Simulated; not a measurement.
# Single-point calculation, with input and output: C₂H₄NSi (charge −1)

System: C₂H₄NSi, charge −1.
Method: RKS wB97M-V/def2-TZVPPD.

The geometry comes from this level: PBE0-D4/def2-TZVPD.

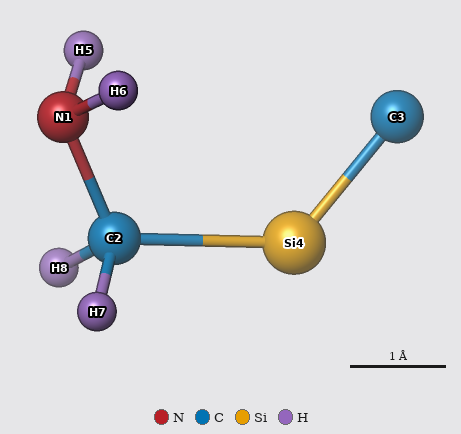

The structure as given in the input (ball-and-stick view, seen at a tilt; atoms are numbered from 1 in the order of the input). Bond lengths as drawn: C–H 1.10 Å, C–N 1.47 Å, C–Si 1.72 to 1.95 Å and H–N 1.02 Å.

## Input file
```yaml
crystal:
  periodic: [false, false, false]
  atoms:
    - {symbol: N, position_ang: [-0.530560, 1.068622, 0.290641]}
    - {symbol: C, position_ang: [0.190780, -0.144679, 0.708170]}
    - {symbol: C, position_ang: [0.304710, -1.259599, -2.355099]}
    - {symbol: Si, position_ang: [0.663033, -1.428963, -0.683604]}
    - {symbol: H, position_ang: [-1.355487, 0.760075, -0.214848]}
    - {symbol: H, position_ang: [0.028578, 1.507291, -0.434727]}
    - {symbol: H, position_ang: [1.108561, 0.158426, 1.224180]}
    - {symbol: H, position_ang: [-0.409616, -0.661183, 1.465277]}
basis:
  gaussian: {orbitals: "def2-TZVPPD.json"}
total_charge: -1
hamiltonian: {xc: {name: wB97M-V}}
```

Launched with:
```bash
dft run in.yaml --threads 2 --pin off --events-out ev --progress --plain --max-ram 4352MiB
```

## Log
```
Functional definition: wB97M-V
  name "wB97M-V"
  cite "Mardirossian & Head-Gordon, J. Chem. Phys. 144, 214110 (2016) doi:10.1063/1.4952647"
  cite "Becke, J. Chem. Phys. 107, 8554 (1997) doi:10.1063/1.475007"
  cite "Vydrov & Van Voorhis, J. Chem. Phys. 133, 244103 (2010) doi:10.1063/1.3521275"
  # Of w^i u^j: cxij and so on, Table III.
  parameter omega = 0.3/bohr
  parameter cx = 0.15
  parameter cx01 = 1.007
  parameter cx10 = 0.259
  parameter css00 = 0.443
  parameter css04 = -1.437
  parameter css10 = -4.535
  parameter css20 = -3.390
  parameter css43 = 4.278
  parameter cos00 = 1.000
  parameter cos10 = 1.358
  parameter cos20 = 2.924
  parameter cos21 = -8.812
  parameter cos60 = -1.390
  parameter cos61 = 9.142
  parameter b = 6.0
  parameter c = 0.01
  gx(w, u) = 1 - cx + cx01*u + cx10*w
  gss(w, u) = css00 + css04*u^4 + css10*w + css20*w^2 + css43*w^4*u^3
  gos(w, u) = cos00 + cos10*w + (cos20 + cos21*u)*w^2 + (cos60 + cos61*u)*w^6
  exchange = spin_sum(e_x_unif_sr(omega)*gx(b97_w, b97_u_x)) + cx*exact_x_sr(omega) + exact_x_lr(omega)
  correlation = spin_sum(e_c_pw_mod_same_spin*gss(b97_w, b97_u_same))
      + integral(e_c_pw_mod_opposite_spin*gos(b97_w_opposite, b97_u_opposite)) + vv10(b, c)
1073 factors; their error is unknown
307 factors; integrals over basis functions are off by at most 1.8e-5 eV
mean field evaluation 1: about -11493.8649 eV, gradient 5.0e1 eV
mean field evaluation 2: about -11469.3816 eV, gradient 9.1e1 eV
mean field evaluation 4: about -11501.6028 eV, gradient 6.1e0 eV
mean field evaluation 8: about -11501.7953 eV, gradient 3.3e-1 eV
mean field evaluation 16: about -11501.8011 eV, gradient 5.2e-3 eV
mean field -11501.80107920 eV, -422.6833934600 hartree, gradient 8.7e-5 eV, S^2 0.000000; 0 other end points of the search recorded, 0 dependent functions left out
reference -11501.80113747 eV, -422.6833956011 hartree; 19, 19 occupied and 208, 208 virtual orbitals, 1073 factors
Total energy: -11501.80113747 eV, -422.6833956011 hartree
```

## Results in brief

- outcome: converged
- total energy: −11501.8011 eV
- SCF solution under orbital rotations: stable
- hardware: 2 threads of AMD EPYC, 23 GiB of memory available, shared host
- wall time: 12 s (CPU time 22 s)
- peak memory: 0.54 GiB
